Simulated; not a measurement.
# C₂H₈AlBSi: one molecule under many settings, part 2 of 2

Gaussian basis; the settings change from run to run. Earlier steps stand in the parts before.

### 7 wB97X-V/aug-cc-pVDZ

in.yaml

```yaml
crystal:
  periodic: [false, false, false]
  atoms:
    - {symbol: Al, position_ang: [-2.487045, -0.000091, 0.250274]}
    - {symbol: Si, position_ang: [-0.112633, -0.360239, 0.697290]}
    - {symbol: C, position_ang: [1.107030, 1.141565, 0.426335]}
    - {symbol: B, position_ang: [1.082797, 0.418394, -0.938386]}
    - {symbol: C, position_ang: [1.002452, -1.108404, -0.717507]}
    - {symbol: H, position_ang: [-3.598818, -0.339836, 1.333670]}
    - {symbol: H, position_ang: [-2.919654, 0.597249, -1.155568]}
    - {symbol: H, position_ang: [0.220279, -1.026684, 1.986586]}
    - {symbol: H, position_ang: [0.822909, 2.185857, 0.509230]}
    - {symbol: H, position_ang: [1.886968, 0.878790, 1.145111]}
    - {symbol: H, position_ang: [0.602074, 0.935370, -1.909259]}
    - {symbol: H, position_ang: [1.774620, -1.589900, -0.112479]}
    - {symbol: H, position_ang: [0.639221, -1.766569, -1.500398]}
basis:
  gaussian: {orbitals: aug-cc-pVDZ}
hamiltonian: {xc: {name: wB97X-V}}
```

Started as:

```
$ dft run in.yaml --threads 4 --pin off --events-out ev --progress --plain --max-ram 10444MiB
```

Standard output (excerpt; [...] marks lines left out):

```text
Functional definition: wB97X-V
  name "wB97X-V"
  cite "Mardirossian & Head-Gordon, Phys. Chem. Chem. Phys. 16, 9904 (2014) doi:10.1039/C3CP54374A"
  cite "Becke, J. Chem. Phys. 107, 8554 (1997) doi:10.1063/1.475007"
  cite "Vydrov & Van Voorhis, J. Chem. Phys. 133, 244103 (2010) doi:10.1063/1.3521275"
[...]
      + integral(e_c_pw_opposite_spin*poly(b97_u_opposite, cos0, cos1)) + vv10(b, c)
1841 factors; their error is unknown
889 factors; integrals over basis functions are off by at most 8.3e-6 eV
[...]
mean field -17351.46799132 eV, -637.6546874337 hartree, gradient 3.4e-5 eV, S^2 0.000000; 0 other end points of the search recorded, 0 dependent functions left out
reference -17351.46798666 eV, -637.6546872624 hartree; 26, 26 occupied and 169, 169 virtual orbitals, 1841 factors
Total energy: -17351.46798666 eV, -637.6546872624 hartree
```

It took 3.5 s on 4 threads of AMD EPYC 9R45, shared host; peak memory 0.72 GiB.

### 8 CAM-B3LYP/cc-pVTZ-DK

Options: atoms shaken by 0.08 Å.

in.yaml

```yaml
crystal:
  periodic: [false, false, false]
  atoms:
    - {symbol: Al, position_ang: [-2.571796, -0.034696, 0.112250]}
    - {symbol: Si, position_ang: [-0.114444, -0.255480, 0.794525]}
    - {symbol: C, position_ang: [1.165780, 1.187101, 0.480007]}
    - {symbol: B, position_ang: [1.066668, 0.422322, -0.942511]}
    - {symbol: C, position_ang: [1.004521, -1.005666, -0.863346]}
    - {symbol: H, position_ang: [-3.681566, -0.294756, 1.418845]}
    - {symbol: H, position_ang: [-2.926738, 0.616765, -1.260901]}
    - {symbol: H, position_ang: [0.285466, -1.065691, 2.002283]}
    - {symbol: H, position_ang: [0.759510, 2.086383, 0.502501]}
    - {symbol: H, position_ang: [1.984365, 0.934215, 1.259597]}
    - {symbol: H, position_ang: [0.545838, 0.991015, -1.997113]}
    - {symbol: H, position_ang: [1.704762, -1.639995, -0.246261]}
    - {symbol: H, position_ang: [0.594967, -1.718954, -1.441212]}
basis:
  gaussian: {orbitals: cc-pVTZ-DK}
hamiltonian: {xc: {name: CAM-B3LYP}}
```

Same command.

Standard output (excerpt; [...] marks lines left out):

```text
Functional definition: CAM-B3LYP
  name "CAM-B3LYP"
  cite "Yanai, Tew & Handy, Chem. Phys. Lett. 393, 51 (2004) doi:10.1016/j.cplett.2004.06.011"
  cite "Iikura, Tsuneda, Yanai & Hirao, J. Chem. Phys. 115, 3540 (2001) doi:10.1063/1.1383587"
  cite "Becke, Phys. Rev. A 38, 3098 (1988) doi:10.1103/PhysRevA.38.3098"
  cite "Lee, Yang & Parr, Phys. Rev. B 37, 785 (1988) doi:10.1103/PhysRevB.37.785"
  cite "Vosko, Wilk & Nusair, Can. J. Phys. 58, 1200 (1980) doi:10.1139/p80-159"
[...]
  # Exact exchange under (alpha + beta erf(omega r))/r, Becke's under what is left of 1/r.
[...]
1592 factors; their error is unknown
432 factors; integrals over basis functions are off by at most 2.0e-5 eV
[...]
mean field -17382.39229454 eV, -638.7911346158 hartree, gradient 4.1e-5 eV, S^2 0.000000; 0 other end points of the search recorded, 0 dependent functions left out
reference -17382.39245661 eV, -638.7911405716 hartree; 26, 26 occupied and 244, 244 virtual orbitals, 1592 factors
Total energy: -17382.39245661 eV, -638.7911405716 hartree
Relativity: scalar
```

It took 1.6 s on 4 threads of AMD EPYC 9R45, shared host; peak memory 0.73 GiB.

### 9 SPW92/6-31G*

in.yaml

```yaml
crystal:
  periodic: [false, false, false]
  atoms:
    - {symbol: Al, position_ang: [-2.487045, -0.000091, 0.250274]}
    - {symbol: Si, position_ang: [-0.112633, -0.360239, 0.697290]}
    - {symbol: C, position_ang: [1.107030, 1.141565, 0.426335]}
    - {symbol: B, position_ang: [1.082797, 0.418394, -0.938386]}
    - {symbol: C, position_ang: [1.002452, -1.108404, -0.717507]}
    - {symbol: H, position_ang: [-3.598818, -0.339836, 1.333670]}
    - {symbol: H, position_ang: [-2.919654, 0.597249, -1.155568]}
    - {symbol: H, position_ang: [0.220279, -1.026684, 1.986586]}
    - {symbol: H, position_ang: [0.822909, 2.185857, 0.509230]}
    - {symbol: H, position_ang: [1.886968, 0.878790, 1.145111]}
    - {symbol: H, position_ang: [0.602074, 0.935370, -1.909259]}
    - {symbol: H, position_ang: [1.774620, -1.589900, -0.112479]}
    - {symbol: H, position_ang: [0.639221, -1.766569, -1.500398]}
basis:
  gaussian: {orbitals: "6-31G*"}
hamiltonian: {xc: {name: SPW92}}
output: {forces: true}
```

Same command.

Standard output (excerpt; [...] marks lines left out):

```text
Functional definition: SPW92
  name "SPW92"
  cite "Dirac, Proc. Camb. Phil. Soc. 26, 376 (1930) doi:10.1017/S0305004100016108"
  cite "Slater, Phys. Rev. 81, 385 (1951) doi:10.1103/PhysRev.81.385"
  cite "Perdew & Wang, Phys. Rev. B 45, 13244 (1992) doi:10.1103/PhysRevB.45.13244"
[...]
1237 factors; their error is unknown
[...]
mean field -17264.01570336 eV, -634.4408751284 hartree, gradient 1.4e-5 eV, S^2 0.000000; 0 other end points of the search recorded, 0 dependent functions left out
[...]
reference -17264.01574752 eV, -634.4408767511 hartree; 26, 26 occupied and 73, 73 virtual orbitals, 1237 factors
Total energy: -17264.01574752 eV, -634.4408767511 hartree
Atom 0 at    -2.487045    -0.000091     0.250274 Å, force     0.399192    -0.063784     0.080038 eV/Å
Atom 1 at    -0.112633    -0.360239     0.697290 Å, force    -0.360890     0.176260    -0.322661 eV/Å
[...]
Atom 3 at     1.082797     0.418394    -0.938386 Å, force     0.055515    -0.167497     0.307823 eV/Å
Atom 4 at     1.002452    -1.108404    -0.717507 Å, force    -0.063585     0.441232     0.073671 eV/Å
Atom 5 at    -3.598818    -0.339836     1.333670 Å, force    -0.171442    -0.048970     0.156813 eV/Å
Atom 6 at    -2.919654     0.597249    -1.155568 Å, force    -0.065437     0.090483    -0.208740 eV/Å
Atom 7 at     0.220279    -1.026684     1.986586 Å, force     0.101214    -0.119594     0.231693 eV/Å
Atom 8 at     0.822909     2.185857     0.509230 Å, force    -0.119136     0.453021     0.033559 eV/Å
Atom 9 at     1.886968     0.878790     1.145111 Å, force     0.314792    -0.097091     0.283818 eV/Å
Atom 10 at     0.602074     0.935370    -1.909259 Å, force    -0.148646     0.121514    -0.221723 eV/Å
Atom 11 at     1.774620    -1.589900    -0.112479 Å, force     0.310404    -0.193655     0.233726 eV/Å
Atom 12 at     0.639221    -1.766569    -1.500398 Å, force    -0.153700    -0.283635    -0.341096 eV/Å
Dipole moment:     0.051652    -0.095283     0.178910 e Å
```

It took 0.35 s on 4 threads of AMD EPYC 9R45, shared host.

Largest force 0.515 eV/Å, dipole 1.00 D.

### 10 wB97M-V/def2-TZVP

Set apart from the defaults: atoms shaken by 0.08 Å.

in.yaml

```yaml
crystal:
  periodic: [false, false, false]
  atoms:
    - {symbol: Al, position_ang: [-2.386529, 0.052207, 0.207882]}
    - {symbol: Si, position_ang: [-0.246282, -0.330912, 0.789623]}
    - {symbol: C, position_ang: [1.199365, 1.333667, 0.436432]}
    - {symbol: B, position_ang: [1.173126, 0.329871, -1.049211]}
    - {symbol: C, position_ang: [1.016583, -1.062390, -0.651280]}
    - {symbol: H, position_ang: [-3.643946, -0.318201, 1.369702]}
    - {symbol: H, position_ang: [-2.900903, 0.714893, -1.190438]}
    - {symbol: H, position_ang: [0.155767, -0.962481, 1.959725]}
    - {symbol: H, position_ang: [0.799466, 2.153603, 0.570181]}
    - {symbol: H, position_ang: [1.843308, 0.919499, 1.214774]}
    - {symbol: H, position_ang: [0.650034, 0.874628, -1.991664]}
    - {symbol: H, position_ang: [1.780717, -1.550763, -0.113255]}
    - {symbol: H, position_ang: [0.695453, -1.795765, -1.465597]}
basis:
  gaussian: {orbitals: def2-TZVP}
hamiltonian: {xc: {name: wB97M-V}}
output: {forces: true}
```

Launched as before.

Standard output (excerpt; [...] marks lines left out):

```text
Functional definition: wB97M-V
  name "wB97M-V"
  cite "Mardirossian & Head-Gordon, J. Chem. Phys. 144, 214110 (2016) doi:10.1063/1.4952647"
  cite "Becke, J. Chem. Phys. 107, 8554 (1997) doi:10.1063/1.475007"
  cite "Vydrov & Van Voorhis, J. Chem. Phys. 133, 244103 (2010) doi:10.1063/1.3521275"
  # Of w^i u^j: cxij and so on, Table III.
[...]
  gx(w, u) = 1 - cx + cx01*u + cx10*w
  gss(w, u) = css00 + css04*u^4 + css10*w + css20*w^2 + css43*w^4*u^3
  gos(w, u) = cos00 + cos10*w + (cos20 + cos21*u)*w^2 + (cos60 + cos61*u)*w^6
[...]
      + integral(e_c_pw_mod_opposite_spin*gos(b97_w_opposite, b97_u_opposite)) + vv10(b, c)
1392 factors; their error is unknown
407 factors; integrals over basis functions are off by at most 1.5e-5 eV
[...]
Atom 3 at     1.173126     0.329871    -1.049211 Å, force    -1.139036     4.680439     2.636183 eV/Å
Atom 4 at     1.016583    -1.062390    -0.651280 Å, force    -1.531345    -2.898546    -1.444879 eV/Å
Atom 5 at    -3.643946    -0.318201     1.369702 Å, force     1.196377     0.344956    -1.054864 eV/Å
Atom 6 at    -2.900903     0.714893    -1.190438 Å, force     0.391492    -0.304413     0.560012 eV/Å
Atom 7 at     0.155767    -0.962481     1.959725 Å, force     0.420744    -0.867383     1.689022 eV/Å
Atom 8 at     0.799466     2.153603     0.570181 Å, force    -3.383010     8.437940     1.047940 eV/Å
Atom 9 at     1.843308     0.919499     1.214774 Å, force     0.175943     0.536518     0.008115 eV/Å
Atom 10 at     0.650034     0.874628    -1.991664 Å, force     0.387683    -0.300250     0.017275 eV/Å
Atom 11 at     1.780717    -1.550763    -0.113255 Å, force     0.826635    -0.427173     1.115302 eV/Å
Atom 12 at     0.695453    -1.795765    -1.465597 Å, force     0.159221     0.963779     1.143074 eV/Å
Dipole moment:     0.080069    -0.188501     0.126286 e Å
```

Wall time 3.6 s (4 threads of AMD EPYC 9R45, shared host); peak memory 0.81 GiB.

Largest force 12.648 eV/Å, dipole 1.16 D.

### 11 The runs in one table

```csv
level,charge,multiplicity,geometry,functions,energy (eV),time
wB97X-V/def2-TZVPP,0,1,shaken,289,-17342.795,3.5 s
PBE/cc-pVTZ-DK,1,2,relaxed,270,-17364.684,6 s
PBE0-DH/def2-TZVP,0,1,relaxed,215,-17344.578,2.6 s
r2SCAN/cc-pVTZ,0,3,relaxed,270,-17375.937,7.5 s
r2SCAN/aug-cc-pVTZ,1,2,relaxed,422,-17343.793,13 s
wB97X-V/aug-cc-pVDZ,0,1,relaxed,195,-17351.468,3.5 s
CAM-B3LYP/cc-pVTZ-DK,0,1,shaken,270,-17382.392,1.6 s
SPW92/6-31G*,0,1,relaxed,99,-17264.016,0.35 s
wB97M-V/def2-TZVP,0,1,shaken,215,-17350.486,3.6 s
```

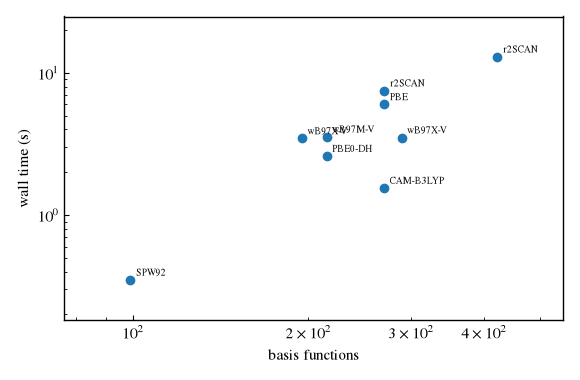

Wall time against the number of basis functions (shared host).

### 12 Summary of results

What follows sums up all 2 parts.

| quantity | value |
| --- | --- |
| runs | 9 |
| quickest | SPW92/6-31G*, 0.35 s |
| slowest | r2SCAN/aug-cc-pVTZ, 13 s |
| spread of total energies, same state and geometry | 87.5 eV |
| dipole, same state and geometry | 0.96 to 1.00 D |

In words: Run time spans a factor of 37, from SPW92/6-31G* to r2SCAN/aug-cc-pVTZ. The jobs differ in tasks and options as well as level. Total energies at one charge and spin differ by 87 eV between levels, so only differences within one level mean anything. At the PBE0-D4/def2-TZVP geometry and in the same state, the sound runs without point charges leave forces up to 0.52 eV/Å (SPW92/6-31G*), against 12.6 eV/Å where the atoms were moved.
